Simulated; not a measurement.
# C3N4: ab initio molecular dynamics, part 2 of 3

The task, for C3N4: run short molecular dynamics at set temperatures.

DFT PBE, scalar-relativistic, plane waves, PAW. Earlier steps stand in the parts before.

### Step 8. Molecular dynamics, 900 K

255 steps of 2 fs with a Langevin thermostat, velocities drawn for 900 K, at 1.02 times the reference volume. The positions go on from an earlier stage's last frame.

input.yaml reads:

```yaml
crystal:
  lattice:
    - [0.0, 0.0, -4.8760832043]
    - [3.2451579178, -5.6207783923, 0.0]
    - [-6.4903158357, 0.0, 0.0]
  atoms:
    - { symbol: C, position: [0.0934074837, 0.3734234849, 0.2302304822] }
    - { symbol: C, position: [0.5916398904, 0.3691427186, 0.2169913325] }
    - { symbol: C, position: [0.0886744554, 0.7945505131, 0.599548008] }
    - { symbol: C, position: [0.5918060241, 0.7857169888, 0.5879529486] }
    - { symbol: C, position: [0.0999212938, 0.7439289428, 0.1762578926] }
    - { symbol: C, position: [0.5927967807, 0.7231676892, 0.173267227] }
    - { symbol: C, position: [0.3465735726, 0.5579840468, 0.7617460529] }
    - { symbol: C, position: [0.8469359006, 0.5632711439, 0.7760815063] }
    - { symbol: C, position: [0.3398510317, 0.1382245963, 0.3976839524] }
    - { symbol: C, position: [0.8471544737, 0.1376567514, 0.3998011442] }
    - { symbol: C, position: [0.3400477303, 0.1956055547, 0.8174635794] }
    - { symbol: C, position: [0.8362451825, 0.1970951767, 0.8240188613] }
    - { symbol: "N", position: [0.0909588046, 0.2749677813, 0.970416663] }
    - { symbol: "N", position: [0.593132489, 0.2734047764, 0.9666103319] }
    - { symbol: "N", position: [0.0879535446, 0.6364904051, 0.7050134745] }
    - { symbol: "N", position: [0.5941295071, 0.6361251792, 0.7016852807] }
    - { symbol: "N", position: [0.0910241813, -0.00054862, 0.3327588666] }
    - { symbol: "N", position: [0.5947543054, -0.0154554881, 0.320063824] }
    - { symbol: "N", position: [0.3569995261, 0.6593777088, 0.026062024] }
    - { symbol: "N", position: [0.8472274298, 0.6746312123, 0.0308656663] }
    - { symbol: "N", position: [0.341156324, 0.2907587791, 0.2867907735] }
    - { symbol: "N", position: [0.85021492, 0.2880284328, 0.2848637723] }
    - { symbol: "N", position: [0.3406056354, 0.9436424685, 0.681610611] }
    - { symbol: "N", position: [0.8420854684, 0.9350597991, 0.665996492] }
    - { symbol: "N", position: [0.0912120664, 0.6385494274, 0.3378374609] }
    - { symbol: "N", position: [0.6040147375, 0.6359041183, 0.3335560187] }
    - { symbol: "N", position: [0.3493908743, 0.2927097836, 0.6562435096] }
    - { symbol: "N", position: [0.8408004308, 0.3033001565, 0.6635713026] }
basis:
  ecutwfc: 420
kpoints:
  mp_grid: { grid: [2, 3, 3], shift: [0.5, 0.0, 0.0] }
hamiltonian:
  xc: pbe
scf:
  occupations: { method: fermi_dirac, width: 0.0776 }
  lower_state_search: "off"
  convergence: { dr2_threshold: 1.0e-07 }
output:
  forces: true
  stress: true
md:
  timestep: 2.0
  n_steps: 255
  ensemble: nvt_langevin
  temperature: 900.0
  initial_velocities: maxwell_boltzmann
  seed: 29722
  friction: 0.02
```

The run is started by

```
$ dft run input.yaml --threads 4 --pin off --max-ram 9216MiB --backend cpu --events-out ev --progress --plain --runs-dir out
```

Log, cut to the lines that bear on the results:

```text
Warning: md: disabling space-group detection — thermal motion breaks the input geometry's symmetry, so no spatial operation reduces the k-mesh or symmetrises the density; time reversal is kept, so that k and −k are solved as one point where they differ and the mesh holds both, and exact [...]
Warning: output.stress: scf.convergence.dr2_threshold = 1e-7 eV (the SCF's general default) is looser than the 2.8e-9 eV advised for a printed stress (1e-10 eV for each atom of the cell: 28). What an SCF threshold leaves in a stress goes as its square root, and in the free energy as the [...]
Warning: RAYON_NUM_THREADS=4 ignored (pool sized by the plan → 4); use --threads N
[...]
Pseudopotentials: kind: paw
[...]
md step     0: t =     0.00 fs  T =   867.9 K  F+E_penalty+E_count = -9138.67424321 eV  E_kin = 3.141018 eV  P_inst = -5.1341 GPa  (7 SCF iters)
[...]
md step    10: t =    20.00 fs  T =   620.8 K  F+E_penalty+E_count = -9137.22984243 eV  E_kin = 2.246884 eV  P_inst = -3.4577 GPa  (8 SCF iters)
[...]
md step    20: t =    40.00 fs  T =   776.6 K  F+E_penalty+E_count = -9136.46635980 eV  E_kin = 2.810787 eV  P_inst = -1.5677 GPa  (8 SCF iters)
[...]
md step    30: t =    60.00 fs  T =   634.2 K  F+E_penalty+E_count = -9135.86995890 eV  E_kin = 2.295366 eV  P_inst = -0.1407 GPa  (8 SCF iters)
[...]
md step    38: t =    76.00 fs  T =   856.5 K  F+E_penalty+E_count = -9136.49577162 eV  E_kin = 3.099754 eV  P_inst = -0.6118 GPa  (6 SCF iters)
md step    39: t =    78.00 fs  T =   875.5 K  F+E_penalty+E_count = -9136.69344319 eV  E_kin = 3.168658 eV  P_inst = -1.0149 GPa  (6 SCF iters)
```

### Step 9. The output, continued: dynamics (nvt_langevin) at 900 K, volume x 1.02

The log, continued, cut to the lines that bear on the results:

```text
md step    40: t =    80.00 fs  T =  1000.1 K  F+E_penalty+E_count = -9136.77895955 eV  E_kin = 3.619810 eV  P_inst = -1.1854 GPa  (8 SCF iters)
[...]
md step    71: t =   142.00 fs  T =  1053.4 K  F+E_penalty+E_count = -9135.98613263 eV  E_kin = 3.812608 eV  P_inst = 0.4810 GPa  (7 SCF iters)
[...]
md step   102: t =   204.00 fs  T =   811.5 K  F+E_penalty+E_count = -9135.53661473 eV  E_kin = 2.937192 eV  P_inst = 0.5660 GPa  (7 SCF iters)
[...]
md step   133: t =   266.00 fs  T =  1053.0 K  F+E_penalty+E_count = -9136.36919640 eV  E_kin = 3.811261 eV  P_inst = -0.7508 GPa  (6 SCF iters)
[...]
md step   163: t =   326.00 fs  T =   773.2 K  F+E_penalty+E_count = -9135.86632938 eV  E_kin = 2.798416 eV  P_inst = -0.5393 GPa  (7 SCF iters)
md step   164: t =   328.00 fs  T =   958.2 K  F+E_penalty+E_count = -9136.45224010 eV  E_kin = 3.467920 eV  P_inst = -0.9198 GPa  (6 SCF iters)
```

### Step 10. The output, continued: dynamics (nvt_langevin) at 900 K, volume x 1.02

Output, continued, cut to the lines that bear on the results:

```text
md step   165: t =   330.00 fs  T =  1051.1 K  F+E_penalty+E_count = -9136.93319427 eV  E_kin = 3.804356 eV  P_inst = -1.4997 GPa  (6 SCF iters)
[...]
md step   187: t =   374.00 fs  T =   793.8 K  F+E_penalty+E_count = -9137.15938334 eV  E_kin = 2.873066 eV  P_inst = -2.6448 GPa  (6 SCF iters)
[...]
md step   209: t =   418.00 fs  T =   758.8 K  F+E_penalty+E_count = -9136.48864635 eV  E_kin = 2.746280 eV  P_inst = -1.7715 GPa  (6 SCF iters)
[...]
  atom   7  C      0.80591675    -0.27249256    -1.66561330
  atom   8  C     -1.01048416    -0.59632774     0.28247597
[...]
--- Stress (GPa, compression-positive) ---
       -3.767592      -2.038850       0.751747
       -2.038848      -2.743954      -0.614295
        0.751748      -0.614294      -4.314573
  P = ⅓ Tr σ = -3.6087 GPa (-36.087 kbar)
--- MD trajectory: 255 steps, t = 0.0 → 510.0 fs ---
  final state: T = 985.4 K   F+E_penalty+E_count = -9136.88843305 eV   E_kin = 3.566583 eV
```

Wall time 16 min (4 threads of Arm Neoverse V1, shared host); peak memory 0.69 GiB.

### Step 11. The trajectory in numbers

One row in 14; energies are changes from the first frame, and the pressure holds the kinetic part:

```csv
time (fs),T (K),potential (meV/atom),pressure (GPa)
0.0,868,0.0,-5.1
28.0,601,56.7,-3.9
56.0,808,81.7,0.3
84.0,869,70.9,-1.7
112.0,970,97.9,-0.5
140.0,974,103.4,0.6
168.0,981,99.6,-1.7
196.0,1096,95.3,1.5
224.0,968,92.3,-0.4
252.0,996,77.5,-0.2
280.0,833,88.3,-1.4
308.0,931,89.8,0.3
336.0,940,72.2,-1.4
364.0,787,59.0,-3.3
392.0,807,61.2,-2.9
420.0,769,81.2,-1.3
448.0,880,105.9,1.1
476.0,976,66.1,-2.3
504.0,814,64.4,-2.1
```

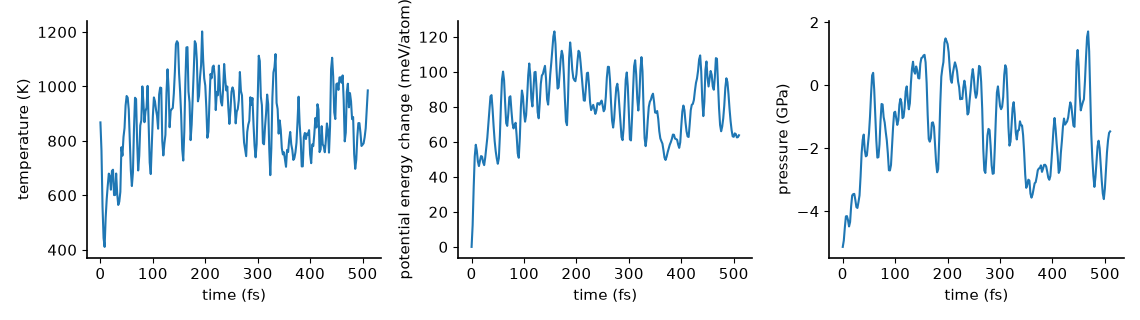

Traces against time.

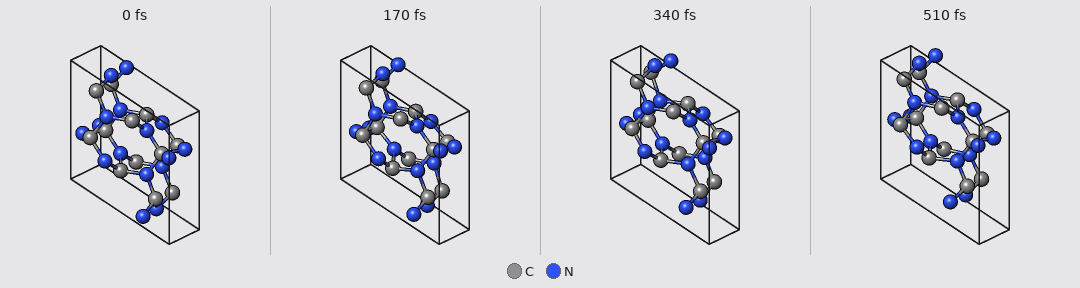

Four frames. Bonds are those of the first frame, kept until they stretch by 40 %. Each atom of the cell is drawn once.

Frames as positions (Å) and forces (eV/Å):

```xyz
28
Lattice="0.000 0.000 -4.876 3.245 -5.621 0.000 -6.490 0.000 0.000" Properties=species:S:1:pos:R:3:forces:R:3 pbc="T T T" time_fs=340.0 T_K=827
C    -0.636   -2.089    0.094   -1.308    0.931   -2.642
C    -0.692   -1.909   -2.387   -1.263   -2.616   -0.475
C    -1.784   -4.390    0.029    0.089    1.800    0.091
C    -1.784   -4.355   -2.432    0.738    1.733    0.556
C     0.774   -4.108    0.047    1.539   -0.213   -1.067
C     0.880   -4.178   -2.387   -0.764    2.026   -1.598
C    -3.665   -3.073   -1.309    0.882    0.945    2.405
C    -3.630   -3.088   -3.712   -0.425    0.343    2.142
C    -2.609   -0.753   -1.155    0.477   -0.135   -1.758
C    -2.542   -0.685   -3.568   -2.044   -1.873   -3.555
C    -5.248   -0.929   -1.193    2.897   -2.195    0.892
C    -5.126   -0.999   -3.594    1.426   -1.619   -1.050
N    -5.706   -1.628    0.025   -1.545    2.391    1.257
N    -5.825   -1.544   -2.324    0.974    2.720   -2.631
N    -2.916   -3.455    0.035    0.513    0.237   -2.043
N    -2.992   -3.587   -2.427    0.661    1.171   -1.766
N    -2.678    0.101   -0.027    0.489   -0.932    2.734
N    -2.588    0.046   -2.399    0.484    1.614    0.698
N     1.581   -3.746   -1.231   -1.426   -0.516    0.979
N     1.575   -3.796   -3.645   -0.838    0.004   -0.102
N    -1.370   -1.573   -1.199    0.330    0.181    1.814
N    -1.352   -1.443   -3.673    2.697   -1.715    2.055
N    -1.890   -5.136   -1.159   -0.062   -1.874   -1.217
N    -1.752   -5.134   -3.651   -1.236   -3.945    1.379
N    -0.523   -3.571    0.037   -1.072    3.270   -0.352
N    -0.583   -3.497   -2.467    0.367    0.388    1.136
N    -3.748   -1.530   -1.396   -1.897   -3.052    3.128
N    -3.759   -1.619   -3.642   -0.683    0.930   -1.011
28
Lattice="0.000 0.000 -4.876 3.245 -5.621 0.000 -6.490 0.000 0.000" Properties=species:S:1:pos:R:3:forces:R:3 pbc="T T T" time_fs=510.0 T_K=985
C    -0.972   -1.980   -0.441    2.640   -1.980    0.044
C    -0.907   -1.991   -2.891    0.982   -2.077    0.210
C    -1.953   -4.441   -0.442   -0.270    2.514   -0.729
C    -1.949   -4.488   -2.883   -0.478    3.496    0.212
C     0.545   -4.097   -0.401    0.574    0.695    0.642
C     0.539   -4.122   -2.776   -0.708    0.230   -3.370
C    -3.915   -3.148   -1.607    0.806   -0.272   -1.666
C    -3.890   -3.127   -4.082   -1.010   -0.596    0.282
C    -2.803   -0.821   -1.652    0.135   -0.146    0.673
C    -2.841   -0.758   -4.053   -0.128   -1.114    1.444
C    -5.315   -0.992   -1.663   -1.896   -3.294    0.574
C    -5.344   -1.004   -4.127   -2.242   -1.476    0.488
N    -6.056   -1.481   -0.428   -1.042    1.351   -0.949
N    -6.050   -1.429   -2.908   -0.739    0.491    0.711
N    -3.252   -3.696   -0.470    0.068    1.340    2.018
N    -3.226   -3.622   -2.853   -0.156    0.707   -0.742
N    -2.633    0.018   -0.287   -0.762    2.209   -5.204
N    -2.872   -0.006   -2.846    0.972    1.642    1.653
N     1.224   -3.641   -1.665   -0.064   -1.271    2.166
N     1.215   -3.620   -4.079    0.345   -0.808    1.068
N    -1.579   -1.665   -1.722   -3.194    2.362    3.210
N    -1.660   -1.689   -4.030   -1.052    0.756   -2.451
N    -1.970   -5.247   -1.664    0.433    1.132    0.259
N    -1.969   -5.214   -4.122    0.217    0.246    0.257
N    -0.770   -3.459   -0.497   -1.729   -2.920    1.611
N    -0.810   -3.577   -2.836    1.026    0.146   -0.834
N    -4.032   -1.643   -1.511    2.056   -0.532   -2.001
N    -4.104   -1.578   -4.069    5.219   -2.830    0.422
```

Pair distribution functions g(r) over the second half, up to half the cell's height:

```csv
r (Å),C-N,N-N,C-C
1.15,0.0,0.0,0.0
1.25,0.0,0.0,0.0
1.35,1.8,0.0,0.0
1.45,9.7,0.0,0.0
1.55,4.5,0.0,0.0
1.65,0.3,0.0,0.0
1.75,0.1,0.0,0.0
1.85,0.0,0.0,0.0
1.95,0.0,0.0,0.0
2.05,0.0,0.0,0.0
2.15,0.0,0.1,0.0
2.25,0.0,1.4,0.0
2.35,0.0,5.7,1.1
```

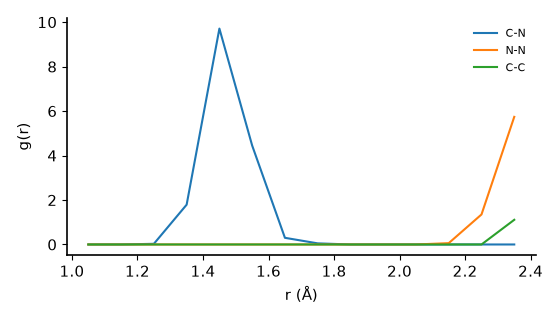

Pair distribution functions, second half of the run.

### Step 12. A check of the last frame with more k-points

input.yaml reads:

```yaml
crystal:
  lattice:
    - [0.0, 0.0, -4.8760832043]
    - [3.2451579178, -5.6207783923, 0.0]
    - [-6.4903158357, 0.0, 0.0]
  atoms:
    - { symbol: C, position: [0.0904229683, 0.3523475277, 0.3260118677] }
    - { symbol: C, position: [0.5929631002, 0.3542442854, 0.3169225249] }
    - { symbol: C, position: [0.0906539783, 0.7900900603, 0.695913679] }
    - { symbol: C, position: [0.5911887601, 0.7984998633, 0.6995329234] }
    - { symbol: C, position: [0.0821416915, 0.7289730524, 0.2805030477] }
    - { symbol: C, position: [0.5692915303, 0.733400325, 0.2835973202] }
    - { symbol: C, position: [0.3296487648, 0.5601089345, 0.8832495945] }
    - { symbol: C, position: [0.837204925, 0.5563966778, 0.8775279609] }
    - { symbol: C, position: [0.33874022, 0.1461028639, 0.5050005562] }
    - { symbol: C, position: [0.8312593758, 0.1349127969, 0.5051941457] }
    - { symbol: C, position: [0.3411052592, 0.1765642548, 0.9072542567] }
    - { symbol: C, position: [0.8463340597, 0.1785703462, 0.9126717246] }
    - { symbol: "N", position: [0.0878625507, 0.2635532369, 0.0647980337] }
    - { symbol: "N", position: [0.596321968, 0.2541856711, 0.0592538559] }
    - { symbol: "N", position: [0.0964681248, 0.6576291337, 0.8299395567] }
    - { symbol: "N", position: [0.5851442243, 0.6444023999, 0.8192988952] }
    - { symbol: "N", position: [0.0587850655, 0.9967979404, 0.4040574759] }
    - { symbol: "N", position: [0.58365039, 0.0011378908, 0.4429974474] }
    - { symbol: "N", position: [0.3415274703, 0.6477537641, 0.1352883575] }
    - { symbol: "N", position: [0.8365157397, 0.6440935278, 0.1349118879] }
    - { symbol: "N", position: [0.3531452964, 0.2961612818, 0.3913577579] }
    - { symbol: "N", position: [0.8265424195, 0.3005458992, 0.4060766131] }
    - { symbol: "N", position: [0.3412670155, 0.9335055233, 0.7703427236] }
    - { symbol: "N", position: [0.8453352379, 0.9276342011, 0.7672366497] }
    - { symbol: "N", position: [0.1019019551, 0.6153282328, 0.4262271743] }
    - { symbol: "N", position: [0.581624869, 0.6363039196, 0.4428881666] }
    - { symbol: "N", position: [0.3099767167, 0.2922237447, 0.7673108484] }
    - { symbol: "N", position: [0.8344703362, 0.280662838, 0.7726694658] }
basis:
  ecutwfc: 420
kpoints:
  mp_grid: { grid: [6, 6, 6] }
hamiltonian:
  xc: pbe
scf:
  occupations: { method: fermi_dirac, width: 0.0776 }
output:
  forces: true
  stress: true
  eigenvalues: true
  populations: true
```

The run is started by

```
$ dft run input.yaml --threads 4 --pin off --max-ram 9216MiB --backend cpu --events-out ev --progress --plain --runs-dir out
```

Log, cut to the lines that bear on the results:

```text
Warning: RAYON_NUM_THREADS=4 ignored (pool sized by the plan → 4); use --threads N
[...]
[... 4 set-up lines as earlier in the session ...]
[...]
Crystal: 28 atoms, lattice volume = 177.883 Å³
[...]
     8      C      3.6348
     9      C      3.6173
    10      C      3.6219
    11      C      3.6154
    12      N      5.2502
    13      N      5.2433
    14      N      5.2289
    15      N      5.2551
    16      N      5.2399
    17      N      5.2304
    18      N      5.1882
    19      N      5.2297
    20      N      5.1773
    21      N      5.2055
    22      N      5.1688
    23      N      5.1819
    24      N      5.2407
    25      N      5.2540
    26      N      5.2256
    27      N      5.2346
  spilling = 0.007808 (of n_electrons = 128.000000)
```

It took 80 s on 4 threads of Arm Neoverse V1, shared host; peak memory 1.5 GiB.

Per atom:

```
atom  Löwdin electrons
  C1              3.61
  C2              3.61
  C3              3.62
  C4              3.61
  C5              3.62
  C6              3.62
  C7              3.62
  C8              3.64
  C9              3.63
 C10              3.62
 C11              3.62
 C12              3.62
 N13              5.25
 N14              5.24
 N15              5.23
 N16              5.26
 N17              5.24
 N18              5.23
 N19              5.19
 N20              5.23
 N21              5.18
 N22              5.21
 N23              5.17
 N24              5.18
 N25              5.24
 N26              5.25
 N27              5.23
 N28              5.23
```

The Löwdin counts miss 1.00 of the 128 electrons, which the atomic orbitals do not span, so they are no charges.

Against the trajectory's mesh the free energy moves by +7.8 meV/atom and the forces by up to 0.059 eV/Å.

### Step 13. Dynamics at 3000 K

300 steps of 2 fs with a Langevin thermostat, velocities drawn for 3000 K, at 1.06 times the reference volume. The positions go on from an earlier stage's last frame.

input.yaml, as its differences from that of step 12:

```diff
@@ -2,5 +2,5 @@
   lattice:
-    - [0.0, 0.0, -4.8760832043]
-    - [3.2451579178, -5.6207783923, 0.0]
-    - [-6.4903158357, 0.0, 0.0]
+    - [0.0, 0.0, -4.9390073471]
+    - [3.2870355421, -5.6933125652, 0.0]
+    - [-6.5740710842, 0.0, 0.0]
   atoms:
@@ -18,7 +18,7 @@
     - { symbol: C, position: [0.8463340597, 0.1785703462, 0.9126717246] }
-    - { symbol: "N", position: [0.0878625507, 0.2635532369, 0.0647980337] }
-    - { symbol: "N", position: [0.596321968, 0.2541856711, 0.0592538559] }
+    - { symbol: "N", position: [0.0878625507, 0.2635532369, 1.0647980337] }
+    - { symbol: "N", position: [0.596321968, 0.2541856711, 1.0592538559] }
     - { symbol: "N", position: [0.0964681248, 0.6576291337, 0.8299395567] }
     - { symbol: "N", position: [0.5851442243, 0.6444023999, 0.8192988952] }
-    - { symbol: "N", position: [0.0587850655, 0.9967979404, 0.4040574759] }
+    - { symbol: "N", position: [0.0587850655, -0.0032020596, 0.4040574759] }
     - { symbol: "N", position: [0.58365039, 0.0011378908, 0.4429974474] }
@@ -37,3 +37,3 @@
 kpoints:
-  mp_grid: { grid: [6, 6, 6] }
+  mp_grid: { grid: [2, 3, 3], shift: [0.5, 0.0, 0.0] }
 hamiltonian:
@@ -41,3 +41,5 @@
 scf:
-  occupations: { method: fermi_dirac, width: 0.0776 }
+  occupations: { method: fermi_dirac, width: 0.2585 }
+  lower_state_search: "off"
+  convergence: { dr2_threshold: 1.0e-07 }
 output:
@@ -45,3 +47,9 @@
   stress: true
-  eigenvalues: true
-  populations: true
+md:
+  timestep: 2.0
+  n_steps: 300
+  ensemble: nvt_langevin
+  temperature: 3000.0
+  initial_velocities: maxwell_boltzmann
+  seed: 29723
+  friction: 0.02
```

The run is started by

```
$ dft run input.yaml --threads 4 --pin off --max-ram 9216MiB --backend cpu --events-out ev --progress --plain --runs-dir out
```

Log, cut to the lines that bear on the results:

```text
Warning: md: disabling space-group detection — thermal motion breaks the input geometry's symmetry, so no spatial operation reduces the k-mesh or symmetrises the density; time reversal is kept, so that k and −k are solved as one point where they differ and the mesh holds both, and exact [...]
Warning: output.stress: scf.convergence.dr2_threshold = 1e-7 eV (the SCF's general default) is looser than the 2.8e-9 eV advised for a printed stress (1e-10 eV for each atom of the cell: 28). What an SCF threshold leaves in a stress goes as its square root, and in the free energy as the [...]
Warning: RAYON_NUM_THREADS=4 ignored (pool sized by the plan → 4); use --threads N
[...]
md step    13: t =    26.00 fs  T =  2347.2 K  F+E_penalty+E_count = -9129.78223727 eV  E_kin = 8.495051 eV  P_inst = 1.5226 GPa  (8 SCF iters)
[...]
md step    26: t =    52.00 fs  T =  3125.8 K  F+E_penalty+E_count = -9129.92569470 eV  E_kin = 11.313110 eV  P_inst = 4.7512 GPa  (8 SCF iters)
[...]
md step    39: t =    78.00 fs  T =  2244.9 K  F+E_penalty+E_count = -9130.55228347 eV  E_kin = 8.124830 eV  P_inst = -1.5008 GPa  (8 SCF iters)
[...]
md step    52: t =   104.00 fs  T =  2330.2 K  F+E_penalty+E_count = -9130.07346849 eV  E_kin = 8.433743 eV  P_inst = 1.0738 GPa  (8 SCF iters)
md step    53: t =   106.00 fs  T =  2048.3 K  F+E_penalty+E_count = -9128.91888651 eV  E_kin = 7.413215 eV  P_inst = 3.4037 GPa  (8 SCF iters)
md step    54: t =   108.00 fs  T =  1849.3 K  F+E_penalty+E_count = -9127.84839307 eV  E_kin = 6.693044 eV  P_inst = 6.3169 GPa  (8 SCF iters)
```

### Step 14. More of the same log: dynamics (nvt_langevin) at 3000 K, volume x 1.06

The log, continued, cut to the lines that bear on the results:

```text
md step    55: t =   110.00 fs  T =  1647.2 K  F+E_penalty+E_count = -9127.20163022 eV  E_kin = 5.961816 eV  P_inst = 8.9646 GPa  (7 SCF iters)
[...]
md step    90: t =   180.00 fs  T =  3751.9 K  F+E_penalty+E_count = -9127.48852748 eV  E_kin = 13.579012 eV  P_inst = 10.2169 GPa  (9 SCF iters)
[...]
md step   125: t =   250.00 fs  T =  2471.7 K  F+E_penalty+E_count = -9122.95555832 eV  E_kin = 8.945844 eV  P_inst = 14.5434 GPa  (8 SCF iters)
[...]
md step   160: t =   320.00 fs  T =  3414.0 K  F+E_penalty+E_count = -9128.98628837 eV  E_kin = 12.356207 eV  P_inst = -2.7044 GPa  (9 SCF iters)
[...]
md step   193: t =   386.00 fs  T =  3466.9 K  F+E_penalty+E_count = -9126.86458880 eV  E_kin = 12.547709 eV  P_inst = 7.3918 GPa  (8 SCF iters)
md step   194: t =   388.00 fs  T =  3623.1 K  F+E_penalty+E_count = -9127.65101772 eV  E_kin = 13.112993 eV  P_inst = 8.4461 GPa  (8 SCF iters)
```

### Step 15. More of the same log: dynamics (nvt_langevin) at 3000 K, volume x 1.06

The log, continued, cut to the lines that bear on the results:

```text
md step   195: t =   390.00 fs  T =  3186.7 K  F+E_penalty+E_count = -9127.48393721 eV  E_kin = 11.533448 eV  P_inst = 9.3538 GPa  (8 SCF iters)
[...]
md step   221: t =   442.00 fs  T =  3013.5 K  F+E_penalty+E_count = -9129.53078341 eV  E_kin = 10.906582 eV  P_inst = 3.6198 GPa  (7 SCF iters)
[...]
md step   247: t =   494.00 fs  T =  2350.9 K  F+E_penalty+E_count = -9126.36602843 eV  E_kin = 8.508575 eV  P_inst = 5.6691 GPa  (8 SCF iters)
[...]
  atom   7  C      0.78599752    -2.84425691     0.56889505
  atom   8  C     -0.13585452    -1.85796962     1.82177771
[...]
--- Stress (GPa, compression-positive) ---
        0.568229      -3.958703      -3.328629
       -3.958707      -0.993195      -2.950478
       -3.328627      -2.950478      -5.176880
  P = ⅓ Tr σ = -1.8673 GPa (-18.673 kbar)
--- MD trajectory: 300 steps, t = 0.0 → 600.0 fs ---
  final state: T = 2627.4 K   F+E_penalty+E_count = -9128.75992098 eV   E_kin = 9.509206 eV
```

Run time: 27 min. Hardware: 4 threads of Arm Neoverse V1, shared host; peak memory 0.77 GiB.

(Part 2 of 3 ends here.)
